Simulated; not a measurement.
# C₂H₃F₃Se: one molecule under many settings, part 2 of 2

Gaussian basis; the settings change from run to run.

## (7) B97/aug-cc-pVDZ

Set apart from the defaults: relativity set to scalar, high accuracy.

File in.yaml:

```yaml
crystal:
  periodic: [false, false, false]
  atoms:
    - {symbol: C, position_ang: [-0.293678, -1.171249, 0.841627]}
    - {symbol: Se, position_ang: [1.297726, -0.376832, 0.063964]}
    - {symbol: C, position_ang: [0.360620, 1.096955, -0.808731]}
    - {symbol: F, position_ang: [-0.543893, 0.675747, -1.696691]}
    - {symbol: F, position_ang: [1.251959, 1.847901, -1.452382]}
    - {symbol: F, position_ang: [-0.288624, 1.877651, 0.059084]}
    - {symbol: H, position_ang: [0.050953, -2.043638, 1.395240]}
    - {symbol: H, position_ang: [-0.978960, -1.483432, 0.056887]}
    - {symbol: H, position_ang: [-0.767704, -0.469404, 1.524002]}
basis:
  gaussian: {orbitals: aug-cc-pVDZ}
hamiltonian: {xc: {name: B97}, pseudopotentials: {relativity: scalar}}
accuracy: high
output: {forces: true}
```

Launch:

```
$ dft run in.yaml --threads 4 --pin off --events-out ev --progress --plain --max-ram 10444MiB
```

Log (excerpt; [...] marks lines left out):

```text
Functional definition: B97
  name "B97"
  cite "Becke, J. Chem. Phys. 107, 8554 (1997) doi:10.1063/1.475007"
[...]
      + integral(e_c_pw_opposite_spin*poly(b97_u_opposite, cos0, cos1, cos2))
3603 factors; integrals over basis functions are off by at most 4.9e-9 eV
[...]
mean field -76220.78765543 eV, -2801.0622820315 hartree, gradient 3.8e-8 eV, S^2 0.000000; 0 other end points of the search recorded, 0 dependent functions left out
[...]
reference -76220.78766007 eV, -2801.0622822020 hartree; 38, 38 occupied and 140, 140 virtual orbitals, 3603 factors
Total energy: -76220.78766007 eV, -2801.0622822020 hartree
Relativity: scalar
Atom 0 at    -0.293678    -1.171249     0.841627 Å, force    -0.031074    -0.015917     0.015565 eV/Å
Atom 1 at     1.297726    -0.376832     0.063964 Å, force     0.393378    -0.058312    -0.016694 eV/Å
Atom 2 at     0.360620     1.096955    -0.808731 Å, force     0.258184    -0.459119     0.276911 eV/Å
Atom 3 at    -0.543893     0.675747    -1.696691 Å, force    -0.562956    -0.271555    -0.565425 eV/Å
Atom 4 at     1.251959     1.847901    -1.452382 Å, force     0.581371     0.463983    -0.402330 eV/Å
Atom 5 at    -0.288624     1.877651     0.059084 Å, force    -0.399680     0.493809     0.552599 eV/Å
Atom 6 at     0.050953    -2.043638     1.395240 Å, force     0.079563    -0.237270     0.151944 eV/Å
Atom 7 at    -0.978960    -1.483432     0.056887 Å, force    -0.187845    -0.093306    -0.202575 eV/Å
Atom 8 at    -0.767704    -0.469404     1.524002 Å, force    -0.130942     0.177686     0.190004 eV/Å
Dipole moment:    -0.128739    -0.356886     0.263523 e Å
```

Wall time 26 s (4 threads of Arm Neoverse V2, shared host); peak memory 1.4 GiB.

Largest force 0.846 eV/Å, dipole 2.22 D.

## (8) r2SCANh/cc-pVTZ

Options: multiplicity 3, D4 dispersion, high accuracy.

Edit in.yaml of step 7 so:

```diff
@@ -13,5 +13,5 @@
 basis:
-  gaussian: {orbitals: aug-cc-pVDZ}
-hamiltonian: {xc: {name: B97}, pseudopotentials: {relativity: scalar}}
+  gaussian: {orbitals: cc-pVTZ}
+magnetization: {spin_polarized: true, initial_magnetization: 2}
+hamiltonian: {xc: {name: r2SCANh}, dispersion: d4}
 accuracy: high
-output: {forces: true}
```

The command is unchanged.

Log (excerpt; [...] marks lines left out):

```text
Functional definition: r2SCANh
  name "r2SCANh"
  cite "Bursch, Neugebauer, Ehlert & Grimme, J. Chem. Phys. 156, 134105 (2022) doi:10.1063/5.0086040"
  cite "Furness, Kaplan, Ning, Perdew & Sun, J. Phys. Chem. Lett. 11, 8208 (2020) doi:10.1021/acs.jpclett.0c02405"
  cite "Furness, Kaplan, Ning, Perdew & Sun, J. Phys. Chem. Lett. 11, 9248 (2020) doi:10.1021/acs.jpclett.0c03077"
  parent r2scan
[...]
4148 factors; integrals over basis functions are off by at most 1.9e-8 eV
[...]
mean field -75618.62563851 eV, -2778.9332360700 hartree, gradient 4.2e-8 eV, S^2 2.008068; 0 other end points of the search recorded, 0 dependent functions left out
reference -75618.62564043 eV, -2778.9332361403 hartree; 39, 37 occupied and 196, 198 virtual orbitals, 4148 factors
Total energy: -75618.67465170 eV, -2778.9350372714 hartree
```

Run time: 36 s. Hardware: 4 threads of Arm Neoverse V2, shared host; peak memory 2.3 GiB.

⟨S²⟩ 2.008.

## (9) revPBE/cc-pVTZ

Options: atoms shaken by 0.15 Å, D4 dispersion, high accuracy, the search for lower states set to off.

File in.yaml:

```yaml
crystal:
  periodic: [false, false, false]
  atoms:
    - {symbol: C, position_ang: [-0.130609, -1.195582, 1.107636]}
    - {symbol: Se, position_ang: [1.153283, -0.285377, -0.149645]}
    - {symbol: C, position_ang: [0.194938, 0.991444, -0.715796]}
    - {symbol: F, position_ang: [-0.742189, 0.700153, -1.658601]}
    - {symbol: F, position_ang: [1.278673, 1.789495, -1.424366]}
    - {symbol: F, position_ang: [-0.323913, 2.169403, -0.055177]}
    - {symbol: H, position_ang: [0.175093, -2.103548, 1.119045]}
    - {symbol: H, position_ang: [-0.971918, -1.666877, 0.106514]}
    - {symbol: H, position_ang: [-0.758539, -0.185716, 1.477084]}
basis:
  gaussian: {orbitals: cc-pVTZ}
hamiltonian: {xc: {name: revPBE}, dispersion: d4}
accuracy: high
scf: {lower_state_search: off}
```

Same command.

Log (excerpt; [...] marks lines left out):

```text
Functional definition: revPBE
  name "revPBE"
  cite "Zhang & Yang, Phys. Rev. Lett. 80, 890 (1998) doi:10.1103/PhysRevLett.80.890"
  cite "Perdew, Burke & Ernzerhof, Phys. Rev. Lett. 77, 3865 (1996) doi:10.1103/PhysRevLett.77.3865"
[...]
4175 factors; integrals over basis functions are off by at most 8.7e-9 eV
[...]
mean field -75615.14513127 eV, -2778.8053297880 hartree, gradient 9.3e-8 eV, S^2 0.000000; 0 other end points of the search recorded, 0 dependent functions left out
reference -75615.14513498 eV, -2778.8053299243 hartree; 38, 38 occupied and 197, 197 virtual orbitals, 4175 factors
Total energy: -75615.79312755 eV, -2778.8291432119 hartree
Checks for a lower state left out: stability, starts, cluster_reference, orbital_swaps, neighbouring_geometries, increment
```

Run time: 8.5 s. Hardware: 4 threads of Arm Neoverse V2, shared host; peak memory 1.1 GiB.

## (10) B3LYP5/ANO-RCC-VTZP

Options: multiplicity 3, a grid of angular degree 11.

File in.yaml:

```yaml
crystal:
  periodic: [false, false, false]
  atoms:
    - {symbol: C, position_ang: [-0.293678, -1.171249, 0.841627]}
    - {symbol: Se, position_ang: [1.297726, -0.376832, 0.063964]}
    - {symbol: C, position_ang: [0.360620, 1.096955, -0.808731]}
    - {symbol: F, position_ang: [-0.543893, 0.675747, -1.696691]}
    - {symbol: F, position_ang: [1.251959, 1.847901, -1.452382]}
    - {symbol: F, position_ang: [-0.288624, 1.877651, 0.059084]}
    - {symbol: H, position_ang: [0.050953, -2.043638, 1.395240]}
    - {symbol: H, position_ang: [-0.978960, -1.483432, 0.056887]}
    - {symbol: H, position_ang: [-0.767704, -0.469404, 1.524002]}
basis:
  gaussian: {orbitals: ANO-RCC-VTZP, final_grid: {core_spheres: 5, valence_spheres: 4, degree: 11}}
magnetization: {spin_polarized: true, initial_magnetization: 2}
hamiltonian: {xc: {name: B3LYP5}}
output: {forces: true}
```

The command is unchanged.

Log (excerpt; [...] marks lines left out):

```text
Functional definition: B3LYP5
  name "B3LYP5"
  cite "Stephens, Devlin, Chabalowski & Frisch, J. Phys. Chem. 98, 11623 (1994) doi:10.1021/j100096a001"
  cite "Becke, Phys. Rev. A 38, 3098 (1988) doi:10.1103/PhysRevA.38.3098"
  cite "Lee, Yang & Parr, Phys. Rev. B 37, 785 (1988) doi:10.1103/PhysRevB.37.785"
  cite "Vosko, Wilk & Nusair, Can. J. Phys. 58, 1200 (1980) doi:10.1139/p80-159"
[...]
1699 factors; their error is unknown
[...]
mean field -76396.25745417 eV, -2807.5106781975 hartree, gradient 1.9e-5 eV, S^2 2.003958; 2 other end points of the search recorded, 0 dependent functions left out
[...]
reference -76396.25780343 eV, -2807.5106910326 hartree; 39, 37 occupied and 196, 198 virtual orbitals, 1699 factors
Total energy: -76396.25780343 eV, -2807.5106910326 hartree
Relativity: scalar
Atom 0 at    -0.293678    -1.171249     0.841627 Å, force    -0.924954     0.165331     0.024242 eV/Å
Atom 1 at     1.297726    -0.376832     0.063964 Å, force     4.497608    -2.828298     1.278642 eV/Å
Atom 2 at     0.360620     1.096955    -0.808731 Å, force    -2.361988     1.823197    -0.902746 eV/Å
Atom 3 at    -0.543893     0.675747    -1.696691 Å, force    -0.591910    -0.236755    -0.991518 eV/Å
Atom 4 at     1.251959     1.847901    -1.452382 Å, force     0.303378    -0.015633    -0.034053 eV/Å
Atom 5 at    -0.288624     1.877651     0.059084 Å, force    -0.351749     0.904869     0.669876 eV/Å
Atom 6 at     0.050953    -2.043638     1.395240 Å, force     0.088035     0.147209    -0.116537 eV/Å
Atom 7 at    -0.978960    -1.483432     0.056887 Å, force    -0.343433    -0.055645    -0.079949 eV/Å
Atom 8 at    -0.767704    -0.469404     1.524002 Å, force    -0.314987     0.095725     0.152043 eV/Å
Dipole moment:    -0.099140    -0.290127     0.213333 e Å
```

Run time: 13 s. Hardware: 4 threads of Arm Neoverse V2, shared host; peak memory 1.2 GiB.

Largest force 5.465 eV/Å, dipole 1.79 D, ⟨S²⟩ 2.004.

## (11) All runs side by side

| level | charge | multiplicity | geometry | functions | energy (eV) | time |
| --- | --- | --- | --- | --- | --- | --- |
| revPBE/pcseg-2 | -1 | 2 | relaxed | 235 | -75618.981 | 5.5 s |
| B2GP-PLYP/6-31G | 0 | 1 | relaxed | 80 | -75581.497 | 2.6 s |
| r2SCAN0/aug-cc-pVTZ | 0 | 1 | relaxed | 358 | -75622.194 | 22 s |
| wB97/pcseg-2 | 0 | 1 | relaxed | 235 | -75631.382 | 6.5 s |
| PBE0-DH/cc-pVTZ | -1 | 2 | shaken | 235 | -75605.391 | 12 s |
| B97/aug-cc-pVDZ | 0 | 1 | relaxed | 178 | -76220.788 | 26 s |
| r2SCANh/cc-pVTZ | 0 | 3 | relaxed | 235 | -75618.675 | 36 s |
| revPBE/cc-pVTZ | 0 | 1 | shaken | 235 | -75615.793 | 8.5 s |
| B3LYP5/ANO-RCC-VTZP | 0 | 3 | relaxed | 235 | -76396.258 | 13 s |

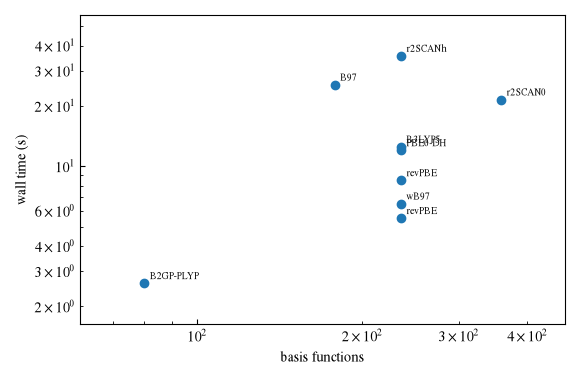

Wall time against the number of basis functions (shared host).

## (12) Results

This closing draws on all 2 parts.

| quantity | value |
| --- | --- |
| runs | 9 |
| quickest | B2GP-PLYP/6-31G, 2.6 s |
| slowest | r2SCANh/cc-pVTZ, 36 s |
| spread of total energies, same state and geometry | 639.3 eV |
| dipole, same state and geometry | 2.22 to 2.58 D |

r2SCANh/cc-pVTZ took 14 times as long as B2GP-PLYP/6-31G. The jobs differ in tasks and options as well as level. Total energies at one charge and spin differ by 639 eV between levels, so only differences within one level mean anything. Some of these runs are scalar-relativistic and others not, which shifts the totals of all-electron atoms past neon by several eV an atom and more; core potentials, where a basis has them, take the core out of the total altogether. At the PBE0-D4/def2-TZVP geometry and in the same state, the sound runs without point charges leave forces up to 2.73 eV/Å (B2GP-PLYP/6-31G). At that geometry and state the dipole changes by 16 % between the lowest and highest value.
